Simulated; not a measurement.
# Si3N4 (P6_3/m):As_Si, thermodynamic levels from a 126-atom cell

Aim: at which Fermi levels does As_Si in Si3N4 (P6_3/m) change its charge? The model is a cell of 126 host atoms with 1 Si taken out and 1 As put in.

Main program and level: unnamed code; place-levels on PBEsol runs: charge-transition levels and formation energies with image-charge correction and potential alignment at the atomic sites; PAW set soft_1.

### Step 1. Starting point

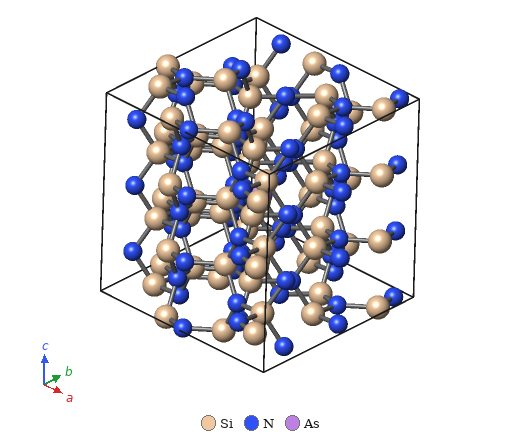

The starting structure, seen slightly off an axis (silicon light orange, nitrogen blue, arsenic purple). Some periodic images of atoms are drawn too.

The cell holds 126 atoms: 53 Si, 72 N and 1 As. Cell: a = 13.206 Å, b = 13.206 Å, c = 8.731 Å, α = 90.0°, β = 90.0°, γ = 120.0°. It derives from Si3N4 (space group P6_3/m). Nearest the centre at fractional (0.353, 0.473, 0.583): As44 at 0.00 Å, N62 at 1.73 Å, N113 at 1.74 Å, N71 at 1.74 Å, N67 at 1.74 Å, Si86 at 2.91 Å, Si2 at 2.91 Å, Si56 at 3.00 Å.

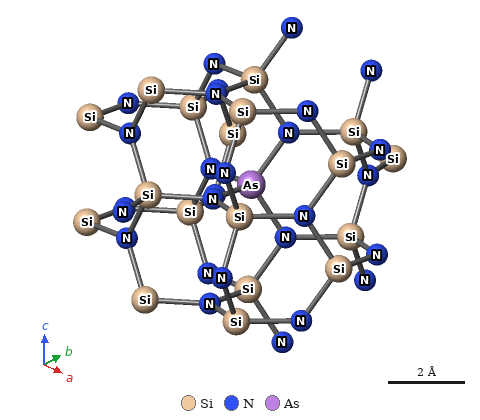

The atoms within 5 Å of the centre.

Screening for the image-charge correction: ε∞ = (4.29, 4.29, 4.37), ε0 = (8.29, 8.29, 8.25), from a response run on this crystal (DFPT, PBEsol) at that run's own cell.

The cell's shortest repeat is 8.7 Å.

### Step 2. What was run first

Levels follow from differences of total energies between charge states, each relaxed by itself.

Each atom starts 0.05 Å or so off its site in a random direction: a symmetric start keeps its symmetry, and would miss off-centre moves and Jahn–Teller distortions. Forces are taken at one point at (¼, ¼, ¼). The cell holds 1 electron more than the neutral one, with a uniform background that keeps it neutral on the whole.

The sampling was tested on the host first: at the k-points planned (1x1x1 shifted 0.25 0.25 0.25) its energy lies 0.000 eV an atom from the dense-mesh value, under the bound of 0.02 eV set for this test; that bounds the host's error, not the defect's.

One state's input; the others differ in charge, spin, start and seed, and in occupations where the table says so.

qm1.relax/input.yaml reads:

```yaml
crystal:
  lattice:
    - [11.43668588, 6.60297367, 0.0]
    - [-11.43668588, 6.60297367, 0.0]
    - [0.0, 0.0, 8.73076733]
  atoms:
    - { symbol: Si, position: [0.01950046, 0.80655545, 0.25] }
    - { symbol: Si, position: [0.3528338, 0.47322211, 0.25] }
    - { symbol: Si, position: [0.68616713, 0.13988878, 0.25] }
    - { symbol: Si, position: [0.21294502, 0.01950046, 0.08333333] }
    - { symbol: Si, position: [0.54627835, 0.68616713, 0.08333333] }
    - { symbol: Si, position: [0.87961168, 0.3528338, 0.08333333] }
    - { symbol: Si, position: [0.13988878, 0.45372165, 0.08333333] }
    - { symbol: Si, position: [0.47322211, 0.12038832, 0.08333333] }
    - { symbol: Si, position: [0.80655545, 0.78705498, 0.08333333] }
    - { symbol: Si, position: [0.19344455, 0.21294502, 0.25] }
    - { symbol: Si, position: [0.52677789, 0.87961168, 0.25] }
    - { symbol: Si, position: [0.86011122, 0.54627835, 0.25] }
    - { symbol: Si, position: [0.12038832, 0.6471662, 0.25] }
    - { symbol: Si, position: [0.45372165, 0.31383287, 0.25] }
    - { symbol: Si, position: [0.78705498, 0.98049954, 0.25] }
    - { symbol: Si, position: [0.31383287, 0.86011122, 0.08333333] }
    - { symbol: Si, position: [0.6471662, 0.52677789, 0.08333333] }
    - { symbol: Si, position: [0.98049954, 0.19344455, 0.08333333] }
    - { symbol: "N", position: [0.0, 0.66666667, 0.25] }
    - { symbol: "N", position: [0.33333333, 0.33333333, 0.25] }
    - { symbol: "N", position: [0.66666667, 0.0, 0.25] }
    - { symbol: "N", position: [0.0, 0.33333333, 0.08333333] }
    - { symbol: "N", position: [0.33333333, 0.0, 0.08333333] }
    - { symbol: "N", position: [0.66666667, 0.66666667, 0.08333333] }
    - { symbol: "N", position: [0.21345843, 0.45653274, 0.25] }
    - { symbol: "N", position: [0.54679176, 0.12319941, 0.25] }
    - { symbol: "N", position: [0.8801251, 0.78986608, 0.25] }
    - { symbol: "N", position: [0.09025902, 0.8801251, 0.08333333] }
    - { symbol: "N", position: [0.42359235, 0.54679176, 0.08333333] }
    - { symbol: "N", position: [0.75692569, 0.21345843, 0.08333333] }
    - { symbol: "N", position: [0.12319941, 0.57640765, 0.08333333] }
    - { symbol: "N", position: [0.45653274, 0.24307431, 0.08333333] }
    - { symbol: "N", position: [0.78986608, 0.90974098, 0.08333333] }
    - { symbol: "N", position: [0.21013392, 0.09025902, 0.25] }
    - { symbol: "N", position: [0.54346726, 0.75692569, 0.25] }
    - { symbol: "N", position: [0.87680059, 0.42359235, 0.25] }
    - { symbol: "N", position: [0.1198749, 0.21013392, 0.08333333] }
    - { symbol: "N", position: [0.45320824, 0.87680059, 0.08333333] }
    - { symbol: "N", position: [0.78654157, 0.54346726, 0.08333333] }
    - { symbol: "N", position: [0.24307431, 0.78654157, 0.25] }
    - { symbol: "N", position: [0.57640765, 0.45320824, 0.25] }
    - { symbol: "N", position: [0.90974098, 0.1198749, 0.25] }
    - { symbol: Si, position: [0.01950046, 0.80655545, 0.58333333] }
    - { symbol: As, position: [0.3528338, 0.47322211, 0.58333333] }
    - { symbol: Si, position: [0.68616713, 0.13988878, 0.58333333] }
    - { symbol: Si, position: [0.21294502, 0.01950046, 0.41666667] }
    - { symbol: Si, position: [0.54627835, 0.68616713, 0.41666667] }
    - { symbol: Si, position: [0.87961168, 0.3528338, 0.41666667] }
    - { symbol: Si, position: [0.13988878, 0.45372165, 0.41666667] }
    - { symbol: Si, position: [0.47322211, 0.12038832, 0.41666667] }
    - { symbol: Si, position: [0.80655545, 0.78705498, 0.41666667] }
    - { symbol: Si, position: [0.19344455, 0.21294502, 0.58333333] }
    - { symbol: Si, position: [0.52677789, 0.87961168, 0.58333333] }
    - { symbol: Si, position: [0.86011122, 0.54627835, 0.58333333] }
    - { symbol: Si, position: [0.12038832, 0.6471662, 0.58333333] }
    - { symbol: Si, position: [0.45372165, 0.31383287, 0.58333333] }
    - { symbol: Si, position: [0.78705498, 0.98049954, 0.58333333] }
    - { symbol: Si, position: [0.31383287, 0.86011122, 0.41666667] }
    - { symbol: Si, position: [0.6471662, 0.52677789, 0.41666667] }
    - { symbol: Si, position: [0.98049954, 0.19344455, 0.41666667] }
    - { symbol: "N", position: [0.0, 0.66666667, 0.58333333] }
    - { symbol: "N", position: [0.33333333, 0.33333333, 0.58333333] }
    - { symbol: "N", position: [0.66666667, 0.0, 0.58333333] }
    - { symbol: "N", position: [0.0, 0.33333333, 0.41666667] }
    - { symbol: "N", position: [0.33333333, 0.0, 0.41666667] }
    - { symbol: "N", position: [0.66666667, 0.66666667, 0.41666667] }
    - { symbol: "N", position: [0.21345843, 0.45653274, 0.58333333] }
    - { symbol: "N", position: [0.54679176, 0.12319941, 0.58333333] }
    - { symbol: "N", position: [0.8801251, 0.78986608, 0.58333333] }
    - { symbol: "N", position: [0.09025902, 0.8801251, 0.41666667] }
    - { symbol: "N", position: [0.42359235, 0.54679176, 0.41666667] }
    - { symbol: "N", position: [0.75692569, 0.21345843, 0.41666667] }
    - { symbol: "N", position: [0.12319941, 0.57640765, 0.41666667] }
    - { symbol: "N", position: [0.45653274, 0.24307431, 0.41666667] }
    - { symbol: "N", position: [0.78986608, 0.90974098, 0.41666667] }
    - { symbol: "N", position: [0.21013392, 0.09025902, 0.58333333] }
    - { symbol: "N", position: [0.54346726, 0.75692569, 0.58333333] }
    - { symbol: "N", position: [0.87680059, 0.42359235, 0.58333333] }
    - { symbol: "N", position: [0.1198749, 0.21013392, 0.41666667] }
    - { symbol: "N", position: [0.45320824, 0.87680059, 0.41666667] }
    - { symbol: "N", position: [0.78654157, 0.54346726, 0.41666667] }
    - { symbol: "N", position: [0.24307431, 0.78654157, 0.58333333] }
    - { symbol: "N", position: [0.57640765, 0.45320824, 0.58333333] }
    - { symbol: "N", position: [0.90974098, 0.1198749, 0.58333333] }
    - { symbol: Si, position: [0.01950046, 0.80655545, 0.91666667] }
    - { symbol: Si, position: [0.3528338, 0.47322211, 0.91666667] }
    - { symbol: Si, position: [0.68616713, 0.13988878, 0.91666667] }
    - { symbol: Si, position: [0.21294502, 0.01950046, 0.75] }
    - { symbol: Si, position: [0.54627835, 0.68616713, 0.75] }
    - { symbol: Si, position: [0.87961168, 0.3528338, 0.75] }
    - { symbol: Si, position: [0.13988878, 0.45372165, 0.75] }
    - { symbol: Si, position: [0.47322211, 0.12038832, 0.75] }
    - { symbol: Si, position: [0.80655545, 0.78705498, 0.75] }
    - { symbol: Si, position: [0.19344455, 0.21294502, 0.91666667] }
    - { symbol: Si, position: [0.52677789, 0.87961168, 0.91666667] }
    - { symbol: Si, position: [0.86011122, 0.54627835, 0.91666667] }
    - { symbol: Si, position: [0.12038832, 0.6471662, 0.91666667] }
    - { symbol: Si, position: [0.45372165, 0.31383287, 0.91666667] }
    - { symbol: Si, position: [0.78705498, 0.98049954, 0.91666667] }
    - { symbol: Si, position: [0.31383287, 0.86011122, 0.75] }
    - { symbol: Si, position: [0.6471662, 0.52677789, 0.75] }
    - { symbol: Si, position: [0.98049954, 0.19344455, 0.75] }
    - { symbol: "N", position: [0.0, 0.66666667, 0.91666667] }
    - { symbol: "N", position: [0.33333333, 0.33333333, 0.91666667] }
    - { symbol: "N", position: [0.66666667, 0.0, 0.91666667] }
    - { symbol: "N", position: [0.0, 0.33333333, 0.75] }
    - { symbol: "N", position: [0.33333333, 0.0, 0.75] }
    - { symbol: "N", position: [0.66666667, 0.66666667, 0.75] }
    - { symbol: "N", position: [0.21345843, 0.45653274, 0.91666667] }
    - { symbol: "N", position: [0.54679176, 0.12319941, 0.91666667] }
    - { symbol: "N", position: [0.8801251, 0.78986608, 0.91666667] }
    - { symbol: "N", position: [0.09025902, 0.8801251, 0.75] }
    - { symbol: "N", position: [0.42359235, 0.54679176, 0.75] }
    - { symbol: "N", position: [0.75692569, 0.21345843, 0.75] }
    - { symbol: "N", position: [0.12319941, 0.57640765, 0.75] }
    - { symbol: "N", position: [0.45653274, 0.24307431, 0.75] }
    - { symbol: "N", position: [0.78986608, 0.90974098, 0.75] }
    - { symbol: "N", position: [0.21013392, 0.09025902, 0.91666667] }
    - { symbol: "N", position: [0.54346726, 0.75692569, 0.91666667] }
    - { symbol: "N", position: [0.87680059, 0.42359235, 0.91666667] }
    - { symbol: "N", position: [0.1198749, 0.21013392, 0.75] }
    - { symbol: "N", position: [0.45320824, 0.87680059, 0.75] }
    - { symbol: "N", position: [0.78654157, 0.54346726, 0.75] }
    - { symbol: "N", position: [0.24307431, 0.78654157, 0.91666667] }
    - { symbol: "N", position: [0.57640765, 0.45320824, 0.91666667] }
    - { symbol: "N", position: [0.90974098, 0.1198749, 0.91666667] }
  host:
    repeats: [1, 1, 3]
    atoms:
      - { symbol: Si, position: [0.01950046, 0.80655545, 0.75] }
      - { symbol: Si, position: [0.3528338, 0.47322211, 0.75] }
      # ... 40 more atoms of the perfect host
total_charge: -1
basis:
  ecutwfc: 420
  xc_grid: 2
hamiltonian:
  xc: pbesol
  pseudopotentials: { kind: paw, paw: { folder: soft_1 }, xc_functional: pbe }
kpoints:
  mp_grid: { grid: [1, 1, 1], shift: [0.25, 0.25, 0.25] }
scf:
  occupations: { method: fixed }
  max_iter: 80
output:
  forces: true
  charged_corrections:
    epsilon: [4.29, 4.29, 4.37]
    static_epsilon: [8.29, 8.29, 8.25]
    defect_position: [0.352834, 0.473222, 0.583333]
relax:
  f_tol: 0.02
  max_steps: 80
  random_displacement: { amplitude: 0.05, seed: 1197 }
checkpoint:
  write: "../qm1.relax.run"
  compress: false
  write_wavefunctions: true
  write_every: 100000
```

Run with:

```
$ dft run input.yaml --threads 4 --pin off --max-ram 15073MiB --backend cpu --events-out ev --progress --plain --runs-dir out
```

The relaxed structure is kept and the sampling changed to a 2×2×2 shifted mesh.

The run of this state that the levels use, under PBEsol:

qm1.point/input.yaml reads:

```yaml
crystal:
  checkpoint: "../qm1.relax.run"
  host: checkpoint
total_charge: -1
basis:
  ecutwfc: 420
  xc_grid: 2
hamiltonian:
  xc: pbesol
  pseudopotentials: { kind: paw, paw: { folder: soft_1 }, xc_functional: pbe }
kpoints:
  mp_grid: { grid: [2, 2, 2], shift: [0.5, 0.5, 0.5] }
scf:
  occupations: { method: fermi_dirac, width: 0.01 }
  max_iter: 80
output:
  forces: true
  eigenvalues: true
  charged_corrections:
    epsilon: [4.29, 4.29, 4.37]
    static_epsilon: [8.29, 8.29, 8.25]
    defect_position: [0.352834, 0.473222, 0.583333]
  eigenstates: { localisation: true }
  populations: true
  band_densities: [{ bands: [v1, v1] }, { bands: [c1, c1] }]
  write_density: true
  write_potential: true
  volumetric_format: npy
checkpoint:
  read: "../qm1.relax.run"
  write: "../qm1.point.run"
  compress: false
  write_wavefunctions: false
  write_every: 100000
```

Relaxations under PBEsol at one point at (¼, ¼, ¼); times on 4 threads of Arm Neoverse V1, shared host:

```
charge  moment (μB)  occupations    outcome  steps  largest displacement against the far atoms (Å)     time
    −1            0        fixed  converged     23                                            0.92  9.9 min
     0            1        fixed  converged      8                                            0.22  8.4 min
    +1            0        fixed  converged      5                                            0.06  2.8 min
```

Single points under PBEsol at a 2×2×2 shifted mesh; times on 4 threads of Arm Neoverse V1, shared host:

```csv
charge,moment (μB),occupations,outcome,time
−1,0,fermi-dirac,converged,3.9 min
0,1,fermi-dirac,converged,7.6 min
+1,0,fermi-dirac,converged,3.6 min
```

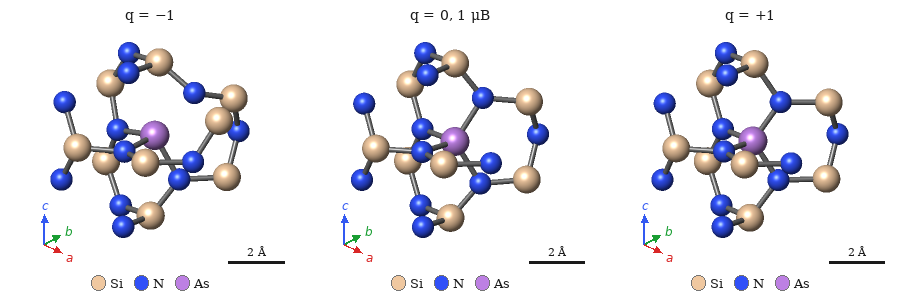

The structures near the centre after relaxation with PBEsol, by charge.

Distances (Å) from As44 to the nearest atoms after relaxation with PBEsol:

| charge | moment (μB) | 1. | 2. | 3. | 4. | 5. | 6. |
| --- | --- | --- | --- | --- | --- | --- | --- |
| −1 | 0 | N 1.87 | N 1.88 | N 1.90 | N 2.41 | Si 2.84 | Si 2.93 |
| 0 | 1 | N 1.88 | N 1.88 | N 1.92 | N 1.92 | N 2.95 | Si 2.96 |
| +1 | 0 | N 1.78 | N 1.78 | N 1.78 | N 1.79 | Si 2.94 | Si 2.94 |

[end of part 1 of 2]

[Logs are printed without paths, hosts, clocks, repeated set-up lines and the standing remarks that a program may print on its own settings, such as how far it seeks lower states.]

[Hosts, paths, dates, database ids (printed as entryN), source tags and the programs' standing remarks are cut or masked in the printed files.]

[Where a table of states has a column of steps, it counts the stored structures, which are thinned; the runs took as many ionic steps or more.]

[A defect's name tells the site on which it was built; relaxed atoms can leave that site.]

[For some hosts the program warned that the k-mesh of the response run may be too coarse for force constants and the static dielectric constant; such warnings are not shown here.]
